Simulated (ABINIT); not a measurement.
## Run report: BiTe₃, positron calculation (part 1 of 2)

System: BiTe₃ (R3m, 4 atoms in the cell).
Method: Kohn-Sham DFT of a periodic cell, PBEsol, JTH PAW PBE v2.0 sp, no spin polarisation (ABINIT 10.8.3).

The structure derives from a Materials Project entry.

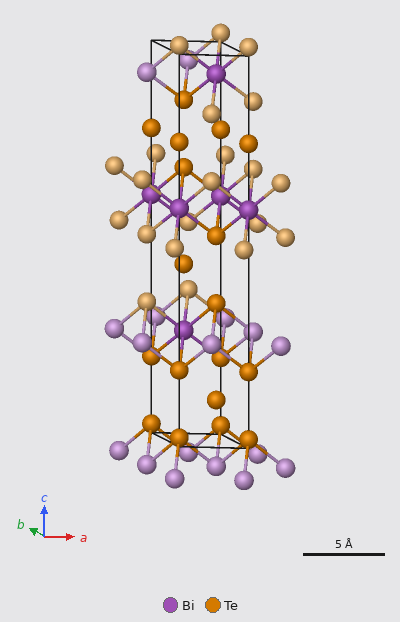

*The structure as given in the input (ball-and-stick view of the cell 3 times as large as that of the calculation, set on its symmetry axes, seen slightly off an axis; neighbours outside the cell are drawn fainter). An atom can appear more than once, as a periodic image.*

### Input file
```
# Datasets
ndtset 2

# Pseudopotentials
pp_dirpath "./"
pseudos "Bi.GGA_PBE-JTH_sp.xml, Te.GGA_PBE-JTH.xml"

# Structure
structure "poscar:POSCAR"
natom 4

# Plane-wave basis
ecut 11.0
pawecutdg 22.0

# Exchange and correlation
ixc -116133

# SCF cycle
nstep 80

# Output
iomode 3
prteig 0
prtebands 0
prtwf 0

# Dataset 1: electrons
kptopt1 1
ngkpt1 5 5 5
nshiftk1 1
shiftk1 0.0 0.0 0.0
nband1 16
occopt1 3
tsmear1 0.00183747
tolvrs1 1.0e-10
prtden1 1

# Dataset 2: positron in the electrons' density
positron2 1
ixcpositron2 1
getden2 1
kptopt2 0
nkpt2 1
kpt2 0.0 0.0 0.0
nband2 1
occopt2 2
occ2 1.0
posocc2 1.0
toldfe2 1.0e-7
nline2 10
nnsclo2 2
optforces2 0
optstress2 0
prtden2 0
```

### File POSCAR
```
BiTe3
1.0
    2.1583991894      1.2461523530      8.2915284248
   -2.1583991894      1.2461523530      8.2915284248
    0.0000000000     -2.4923047060      8.2915284248
Bi Te
1 3
Direct
    0.6074350000      0.6074350000      0.6074350000  Bi
    0.1948200000      0.1948200000      0.1948200000  Te
    0.0227230000      0.0227230000      0.0227230000  Te
    0.7765230000      0.7765230000      0.7765230000  Te
```

Machine: 1 thread of Arm Neoverse V1, 24 GiB of memory available, shared host.

Command:
```bash
abinit run.abi > log 2>&1
```

### What the program printed
```
.Version 10.8.3 of ABINIT
 DATASET    1 : space group R3 m (#160); Bravais hR (rhombohedral)
================================================================================
 Values of the parameters that define the memory need for DATASET  1.
     intxc =       0    ionmov =       0      iscf =      17    lmnmax =       8
     lnmax =       4     mgfft =      50  mpssoang =       2    mqgrid =    3001
     natom =       4  nloc_mem =       2    nspden =       1   nspinor =       1
    nsppol =       1      nsym =       6    n1xccc =       1    ntypat =       2
    occopt =       3   xclevel =       2
       mpw =        1594          nfft =      125000          nkpt =          19
 PAW method is used; the additional fine FFT grid is defined by:
   mgfftf=        72    nfftf =    373248
================================================================================
================================================================================

 DATASET    2 : space group R3 m (#160); Bravais hR (rhombohedral)
================================================================================
 Values of the parameters that define the memory need for DATASET  2.
     intxc =       0    ionmov =       0      iscf =      17    lmnmax =       8
     lnmax =       4     mgfft =      50  mpssoang =       2    mqgrid =    3001
     natom =       4  nloc_mem =       2    nspden =       1   nspinor =       1
    nsppol =       1      nsym =       6    n1xccc =       1    ntypat =       2
    occopt =       2   xclevel =       2
       mpw =         768          nfft =      125000          nkpt =           1
 PAW method is used; the additional fine FFT grid is defined by:
   mgfftf=        72    nfftf =    373248
================================================================================
================================================================================

--------------------------------------------------------------------------------
------------- Echo of variables that govern the present computation ------------
--------------------------------------------------------------------------------
 -outvars: echo values of preprocessed input variables --------
            acell      1.0000000000E+00  1.0000000000E+00  1.0000000000E+00 Bohr
              amu      2.08980370E+02  1.27600000E+02
             ecut      1.10000000E+01 Hartree
           getden1          0
           getden2          1
              ixc     -116133
           jdtset        1    2
           kptopt1          1
           kptopt2          0
         kptrlatt        5    0    0      0    5    0      0    0    5
          kptrlen1     4.07878334E+01
          kptrlen2     3.00000000E+01
            natom           4
            nband1         16
            nband2          1
           ndtset           2
            ngfft          50      50      50
          ngfftdg          72      72      72
             nkpt1         19
             nkpt2          1
            nline1          4
            nline2         10
           nnsclo1          0
           nnsclo2          2
            nstep          80
             nsym           6
           ntypat           2
           occopt1          3
           occopt2          2
        optforces1          2
        optforces2          0
        optstress1          1
        optstress2          0
        pawecutdg      2.20000000E+01 Hartree
         positron1          0
         positron2          1
           prtden1          1
           prtden2          0
        prtebands           0
           prteig           0
            prtwf           0
            rprim      4.0787833383E+00  2.3548866583E+00  1.5668717888E+01
                      -4.0787833383E+00  2.3548866583E+00  1.5668717888E+01
                       0.0000000000E+00 -4.7097733167E+00  1.5668717888E+01
           shiftk1     0.00000000E+00  0.00000000E+00  0.00000000E+00
           shiftk2     5.00000000E-01  5.00000000E-01  5.00000000E-01
          spgroup         160
           toldfe1     0.00000000E+00 Hartree
           toldfe2     1.00000000E-07 Hartree
           tolvrs1     1.00000000E-10
           tolvrs2     0.00000000E+00
           tsmear1     1.83747000E-03 Hartree
           tsmear2     1.00000000E-02 Hartree
            typat      1  2  2  2
           useylm           1
           xangst      1.0576124590E-16 -8.7543408614E-17  1.5109693706E+01
                       8.1835611862E-17  1.9764156658E-17  4.8460667032E+00
                      -1.7147407646E-18 -2.4670115837E-18  5.6522520119E-01
                      -3.0513083028E-17  7.4081469935E-17  1.9315687581E+01
            xcart      1.9985978949E-16 -1.6543306641E-16  2.8553182951E+01
                       1.5464689377E-16  3.7348843193E-17  9.1577388569E+00
                      -3.2403904219E-18 -4.6619762427E-18  1.0681208297E+00
                      -5.7661370180E-17  1.3999368918E-16  3.6501359462E+01
             xred      6.0743500000E-01  6.0743500000E-01  6.0743500000E-01
                       1.9482000000E-01  1.9482000000E-01  1.9482000000E-01
                       2.2723000000E-02  2.2723000000E-02  2.2723000000E-02
                       7.7652300000E-01  7.7652300000E-01  7.7652300000E-01
            znucl       83.00000   52.00000

================================================================================

 chkinp: Checking input parameters for consistency, jdtset=   1.

 chkinp: Checking input parameters for consistency, jdtset=   2.

================================================================================
== DATASET  1 ==================================================================

--- !DatasetInfo
iteration_state: {dtset: 1, }
dimensions: {natom: 4, nkpt: 19, mband: 16, nsppol: 1, nspinor: 1, nspden: 1, mpw: 1594, }
cutoff_energies: {ecut:  11.0, pawecutdg:  22.0, }
electrons: {nelect:   2.30000000E+01, charge:   0.00000000E+00, occopt:   3.00000000E+00, tsmear:   1.83747000E-03, }
meta: {optdriver: 0, ionmov: 0, optcell: 0, iscf: 17, paral_kgb: 0, }
...

 Real(R)+Recip(G) space primitive vectors, cartesian coordinates (Bohr,Bohr^-1):
 R(1)=  4.0787833  2.3548867 15.6687179  G(1)=  0.1225856  0.0707748  0.0212738
 R(2)= -4.0787833  2.3548867 15.6687179  G(2)= -0.1225856  0.0707748  0.0212738
 R(3)=  0.0000000 -4.7097733 15.6687179  G(3)=  0.0000000 -0.1415496  0.0212738
 Unit cell volume ucvol=  9.0299502E+02 bohr^3
 Angles (23,13,12)=  2.88716255E+01  2.88716255E+01  2.88716255E+01 degrees

 Coarse grid specifications (used for wave-functions):

 getcut: wavevector=  0.0000  0.0000  0.0000  ngfft=  50  50  50
         ecut(hartree)=     11.000   => boxcut(ratio)=   2.04699

 Fine grid specifications (used for densities):

 getcut: wavevector=  0.0000  0.0000  0.0000  ngfft=  72  72  72
         ecut(hartree)=     22.000   => boxcut(ratio)=   2.08526

--- Pseudopotential description ------------------------------------------------
- pspini: atom type   1  psp file is ./Bi.GGA_PBE-JTH_sp.xml
 Pseudopotential format is: paw10
 basis_size (lnmax)=  4 (lmn_size=  8), orbitals=   0   0   1   1
 Spheres core radius: rc_sph= 2.90574018
 Shapefunction is SIN type: shapef(r)=[sin(pi*r/rshp)/(pi*r/rshp)]**2
 Radius for shape functions =  2.20555141
 Compensation charge density is not taken into account in XC energy/potential

- pspini: atom type   2  psp file is ./Te.GGA_PBE-JTH.xml
 Pseudopotential format is: paw10
 basis_size (lnmax)=  4 (lmn_size=  8), orbitals=   0   0   1   1
 Spheres core radius: rc_sph= 2.31107438
 Shapefunction is SIN type: shapef(r)=[sin(pi*r/rshp)/(pi*r/rshp)]**2
 Radius for shape functions =  2.10488624
 Compensation charge density is not taken into account in XC energy/potential

   1.01015844E+04                                ecore*ucvol(ha*bohr**3)
--------------------------------------------------------------------------------

================================================================================

--- !BeginCycle
iteration_state: {dtset: 1, }
solver: {iscf: 17, nstep: 80, nline: 4, wfoptalg: 10, }
tolerances: {tolvrs: 1.00E-10, }
...

     iter   Etot(hartree)      deltaE(h)  residm     nres2
 ETOT  1  -30.650949458620    -3.065E+01 3.130E-02 1.054E+00
 ETOT  2  -30.715695450043    -6.475E-02 3.160E-03 1.141E-01
 ETOT  3  -30.715565311825     1.301E-04 4.897E-04 1.064E-02
 ETOT  4  -30.715572804694    -7.493E-06 9.385E-05 4.525E-04
 ETOT  5  -30.715572608796     1.959E-07 2.056E-05 4.338E-05
 ETOT  6  -30.715572653454    -4.466E-08 2.923E-06 7.663E-06
 ETOT  7  -30.715572700080    -4.663E-08 1.025E-06 5.604E-07
 ETOT  8  -30.715572699665     4.147E-10 1.021E-07 9.472E-08
 ETOT  9  -30.715572699839    -1.743E-10 5.291E-08 5.714E-09
 ETOT 10  -30.715572699844    -4.690E-12 5.364E-09 1.122E-09
 ETOT 11  -30.715572699846    -1.812E-12 2.755E-09 1.746E-10
 ETOT 12  -30.715572699848    -1.670E-12 2.838E-10 2.588E-11

 At SCF step   12       nres2   =  2.59E-11 < tolvrs=  1.00E-10 =>converged.

 Cartesian components of stress tensor (hartree/bohr^3)
  sigma(1 1)=  7.97873593E-05  sigma(3 2)=  0.00000000E+00
  sigma(2 2)=  7.97873597E-05  sigma(3 1)=  0.00000000E+00
  sigma(3 3)=  1.02495814E-04  sigma(2 1)=  0.00000000E+00

--- !ResultsGS
iteration_state: {dtset: 1, }
comment   : Summary of ground state results
lattice_vectors:
- [  4.0787833,   2.3548867,  15.6687179, ]
- [ -4.0787833,   2.3548867,  15.6687179, ]
- [  0.0000000,  -4.7097733,  15.6687179, ]
lattice_lengths: [  16.36126,   16.36126,   16.36126, ]
lattice_angles: [ 28.872,  28.872,  28.872, ] # degrees, (23, 13, 12)
lattice_volume:   9.0299502E+02
convergence: {deltae: -1.670E-12, res2:  2.588E-11, residm:  2.838E-10, diffor: null, }
etotal    :  -3.07155727E+01
entropy   :   0.00000000E+00
fermie    :  -2.65912551E-01
cartesian_stress_tensor: # hartree/bohr^3
- [  7.97873593E-05,   0.00000000E+00,   0.00000000E+00, ]
- [  0.00000000E+00,   7.97873597E-05,   0.00000000E+00, ]
- [  0.00000000E+00,   0.00000000E+00,   1.02495814E-04, ]
pressure_GPa:  -2.5701E+00
xred      :
- [  6.0743E-01,   6.0743E-01,   6.0743E-01, Bi]
- [  1.9482E-01,   1.9482E-01,   1.9482E-01, Te]
- [  2.2723E-02,   2.2723E-02,   2.2723E-02, Te]
- [  7.7652E-01,   7.7652E-01,   7.7652E-01, Te]
cartesian_forces: # hartree/bohr
- [  4.58479823E-20,  -5.21813799E-20,  -4.47578370E-04, ]
- [  1.32444739E-20,  -1.75106917E-19,   8.89364994E-04, ]
- [ -4.78868027E-20,   2.54979903E-19,  -6.78382153E-04, ]
- [ -1.12056535E-20,  -2.76916061E-20,   2.36595530E-04, ]
force_length_stats: {min:   2.36595530E-04, max:   8.89364994E-04, mean:   5.62980262E-04, }
...

 Integrated electronic density in atomic spheres:
 ------------------------------------------------
 Atom  Sphere_radius  Integrated_density
    1        2.90574          3.40765042
    2        2.31107          3.04182163
    3        2.31107          3.03392971
    4        2.31107          3.00198966

================================================================================

 ----iterations are completed or convergence reached----

 Mean square residual over all n,k,spin=   25.648E-13; max=  28.382E-11
 reduced coordinates (array xred) for    4 atoms
       0.607435000000      0.607435000000      0.607435000000
       0.194820000000      0.194820000000      0.194820000000
       0.022723000000      0.022723000000      0.022723000000
       0.776523000000      0.776523000000      0.776523000000
 rms dE/dt=  9.6199E-03; max dE/dt=  1.0495E-02; dE/dt below (all hartree)
    1       0.006878303631      0.006878303631      0.006878303631
    2      -0.014069884774     -0.014069884774     -0.014069884774
    3       0.010494702992      0.010494702992      0.010494702992
    4      -0.003841824199     -0.003841824199     -0.003841824199

 cartesian coordinates (angstrom) at end:
    1      0.00000000000000    -0.00000000000000    15.10969370615516
    2      0.00000000000000     0.00000000000000     4.84606670315861
    3     -0.00000000000000    -0.00000000000000     0.56522520119019
    4     -0.00000000000000     0.00000000000000    19.31568758103291

 cartesian forces (hartree/bohr) at end:
    1      0.00000000000000    -0.00000000000000    -0.00044757837039
    2      0.00000000000000    -0.00000000000000     0.00088936499374
    3     -0.00000000000000     0.00000000000000    -0.00067838215324
    4     -0.00000000000000    -0.00000000000000     0.00023659552989
 frms,max,avg= 3.5443338E-04 8.8936499E-04   0.000E+00  0.000E+00  8.595E-06 h/b
```

Timing: the ABINIT run behind this (4 atoms in its input) took 51 s of wall time on one thread of Arm Neoverse V1. The machine was shared with other jobs, which can slow a run.
